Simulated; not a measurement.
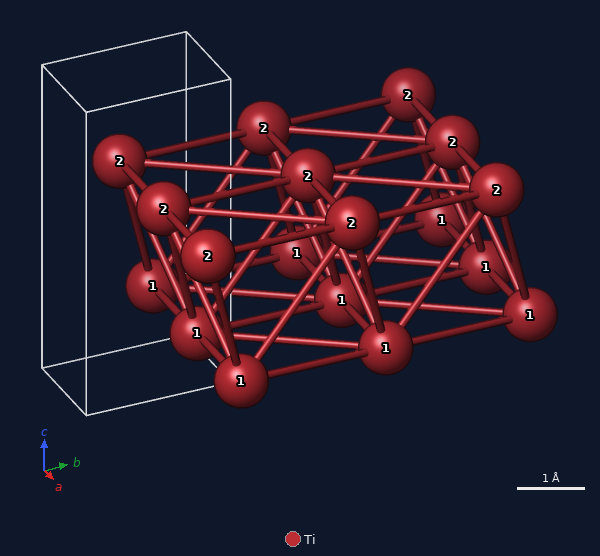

Fig. 1: The structure as given in the input (ball-and-stick view of the cell of the calculation, repeated 3 × 3 × 1, seen slightly off an axis; atoms are numbered from 1 in the order of the input). Near neighbours in the crystal (not all of them lie inside the picture): Ti has 12 Ti at 2.89 to 2.95 Å.

# Single-point calculation of Ti

The run: single-point calculation of Ti (P6₃/mmc, 2 atoms in the cell). Method and program: DFT PBE, scalar-relativistic, plane waves, PAW, no spin polarisation.

The structure derives from an entry of the Crystallography Open Database. Figures and captions count atoms from 1; the log counts them from 0 in places.

### Input file
```yaml
crystal:
  lattice:
    - [2.95, 0.0, 0.0]
    - [-1.475, 2.5547749412, 0.0]
    - [0.0, 0.0, 4.68]
  atoms:
    - { symbol: Ti, position: [0.3333333333, 0.6666666667, 0.25] }
    - { symbol: Ti, position: [0.6666666667, 0.3333333333, 0.75] }
basis:
  ecutwfc: 420
kpoints:
  mp_grid: { grid: [6, 6, 4] }
hamiltonian:
  xc: pbe
scf:
  occupations: { method: gaussian, width: 0.1 }
output:
  forces: true
  stress: true
  eigenvalues: true
```

Machine: 2 threads of AMD EPYC (Zen 3), 24 GiB of memory available, shared host.

Run as:
```bash
dft run input.yaml --threads 2 --pin off --max-ram 5120MiB --backend cpu --events-out ev --progress --plain --runs-dir out
```

### What the program printed
```
Engine: dft, x86_64-unknown-linux-gnu
Pseudopotentials: kind: paw
Pseudopotential: Ti, paw, valence charge 12, recommended cutoff 420 eV (normal), Ti.paw
Functional definition: PBE
  parameter kappa = 0.804
  parameter beta = 0.06672455060314922
  exchange = pbe_x(kappa = kappa, mu = beta*pi^2/3)
  correlation = pbe_c(beta = beta)
Crystal: 2 atoms, lattice volume = 35.271 Å³
Basis set: ecut = 420 eV, 687 PW (Γ), exchange–correlation on 40×40×64 points (8 copies of the dense FFT grid, shifted against one another)
Bands: 16, of which v1, the nominal top of the filled ones, is band 12 counted from 1 (11 counted from 0)
Symmetry: 24 space group operations
Space group: P63/mmc (ITA 194), of the structure as read, at distance tolerance 3.3e-5 Å
k-points: 21 of 144
Non-local potential: Ti, projectors of the file, l = 0: 3, l = 1: 2, l = 2: 3, l = 3: 1
PAW form: soft (Blöchl's): semilocal exchange-correlation on the pseudo side does not see the compensation charge
PAW one-centre angular grid: Ti, 590 points (default); XC on 64 Gauss nodes
Initial density: superposition of atomic densities (neutral atoms: chi_scale 0, normalization atom), corrected by the library's trained network
Initial wavefunctions: pseudopotential atomic-orbital guess
Functional: x = pbe(κ = 0.804, μ = 0.2195149727645171), c = pbe(β = 0.06672455060314922)
SCF iter   1: F=—  HF=-4999.322511 eV  |F-HF|=—  |Δ(HF+E_count)|=         —  Δρ=4.70e-3  dr2=3.27e-3  ethr=1.77e-3  ⟨swp⟩=3.6  Hψ=1362  notcnv=0
preconditioner: auto → none  [metal: Δε(μ)=0.065 eV  Ē_g=2.803 eV  σ=0.100 eV  W_gap=0.35  n_scr=8 (ndim 8)  ℏωp=17.7 eV  f_vac=0.000  D(μ)=3.57/eV (n_scr^D=42)  sad-step TF]
SCF iter   2: F=—  HF=-4999.321993 eV  |F-HF|=—  |Δ(HF+E_count)|=   5.18e-4  Δρ=2.34e-3  dr2=8.58e-4  ethr=1.36e-5  ⟨swp⟩=1.0  Hψ=504  notcnv=0
SCF iter   3: F=—  HF=-4999.322234 eV  |F-HF|=—  |Δ(HF+E_count)|=   2.40e-4  Δρ=3.58e-4  dr2=1.78e-5  ethr=3.57e-6  ⟨swp⟩=2.1  Hψ=439  notcnv=0
SCF iter   4: F=—  HF=-4999.322270 eV  |F-HF|=—  |Δ(HF+E_count)|=   3.60e-5  Δρ=9.12e-5  dr2=2.48e-6  ethr=7.40e-8  ⟨swp⟩=2.7  Hψ=590  notcnv=0
iter 5 did not close the SCF: its close was put off for the readings that it lacked (scf_convergence_deferred on its scf_iter line)
SCF iter   5: F=-4999.322269 eV  HF=-4999.322269 eV  |F-HF|=1.12e-9  |Δ(HF+E_count)|=   5.99e-7  Δρ=8.70e-6  dr2=1.61e-8  ethr=1.03e-8  ⟨swp⟩=3.0  Hψ=610  notcnv=0
SCF iter   6: F=-4999.322269 eV  HF=-4999.322269 eV  |F-HF|=5.64e-11  |Δ(HF+E_count)|=   5.41e-9  Δρ=6.95e-7  dr2=1.07e-10  ethr=6.70e-11  ⟨swp⟩=2.2  Hψ=1040  notcnv=0
SCF 1 converged in 6 iterations: F = -4999.322269 eV  dr2 = 1.07e-10
  greatest PAW one-centre occupation: 0.999 electrons in one spin orbital (limit 2), on the Ti atom at site 1 (counted from 0), in its partial waves of l = 0
```

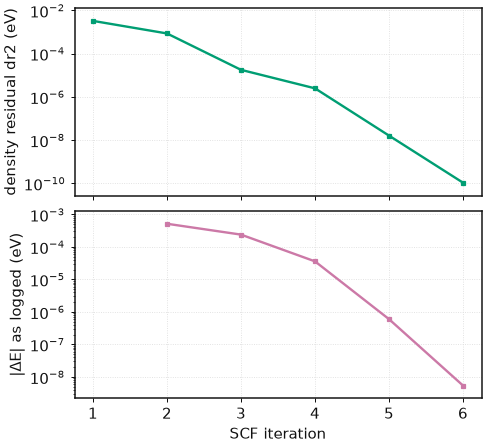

Fig. 2: Convergence of the self-consistent field: density residual dr2 and size of the energy change against the SCF iteration. The residual falls at every step.

```
SCF converged after 6 iterations
Free energy (F): -4999.322269 eV
Harris-Foulkes:  -4999.322269 eV  (|F-HF|=5.64e-11)
Internal energy: -4999.303900 eV  (E = F + TS)
E sigma→0 (E₀):  -4999.313085 eV
Entropy (-TS):   -0.018369 eV (-9.184 meV/atom)
Fermi energy:    13.211403 eV
--- Per-component energies (eV) ---
  E_band       = -320.826953
  E_kinetic    = 543.977912
  E_local      = -1642.513971  (includes V_loc(G=0)·N_el)
  E_nonlocal   = 16.062245
  E_hartree    = 673.349394
  E_xc         = -194.678304
  E_vxc        = -243.524784  (∫ρ·V_xc dr)
  E_paw        = -2095.022558  (= ΣΔE_a)
  E_vpaw       = -341.527849  (= ΣTr[D̂ρ^β])
  E_aug_tail   = 0.000247  (compensation charges beyond the density's cutoff)
  E_ewald      = -2300.478866
  E_smearing   = -0.018369  (= −TS)
  E_closure    = 0.000000  (closes the sum)
  Σ components = -4999.322269   (vs F -4999.322269, Δ=0.00e0)
--- Forces (eV/Å), atoms counted from 1 ---
  atom   1  Ti     0.00000000     0.00000000    -0.00000000
  atom   2  Ti     0.00000000     0.00000000     0.00000000
  max |Σ_I F_I| component: 3.70e-17 eV/Å
--- Stress (GPa, compression-positive) ---
       -1.718753       0.000000       0.000000
       -0.000000      -1.718753      -0.000000
        0.000000      -0.000000      -0.989498
  P = ⅓ Tr σ = -1.4757 GPa (-14.757 kbar)
--- Band table (eV; the first three rows and the last of 21) ---
  k-point 0: bands = ["-43.6897", "-43.5607", "-20.2750", "-19.6637", "-19.6637", "-19.5994", "-19.5678", "-19.5678", "6.9913", "10.4973", "13.8507", "13.9169", "13.9169", "14.0182", "14.4031", "14.4031"]
  k-point 1: bands = ["-43.6710", "-43.5798", "-20.1793", "-19.7018", "-19.6497", "-19.6497", "-19.5819", "-19.5819", "7.4993", "10.1398", "13.2676", "13.7502", "13.7732", "13.7732", "14.1656", "14.1656"]
  k-point 2: bands = ["-43.6256", "-43.6256", "-19.9440", "-19.9440", "-19.6159", "-19.6159", "-19.6159", "-19.6159", "8.8219", "8.8219", "13.2271", "13.2271", "13.8269", "13.8269", "13.8269", "13.8269"]
  k-point 20: bands = ["-43.5486", "-43.5486", "-20.0977", "-20.0977", "-19.9235", "-19.9235", "-19.6911", "-19.6911", "11.9229", "11.9229", "12.0941", "12.0941", "12.9178", "12.9178", "14.8004", "14.8004"]
```

### Key numbers

```csv
quantity,value
outcome,converged
space group (tolerance 0.01 Å),P6₃/mmc (194)
electrons treated,24
free energy,−4999.3223 eV
Fermi energy,13.211 eV
gap on the k-point mesh,none (metallic)
pressure,−1.48 GPa
largest force (length of the vector),under 0.001 eV/Å
wall time,1.6 s (CPU time 1.9 s)
peak memory,0.34 GiB
```
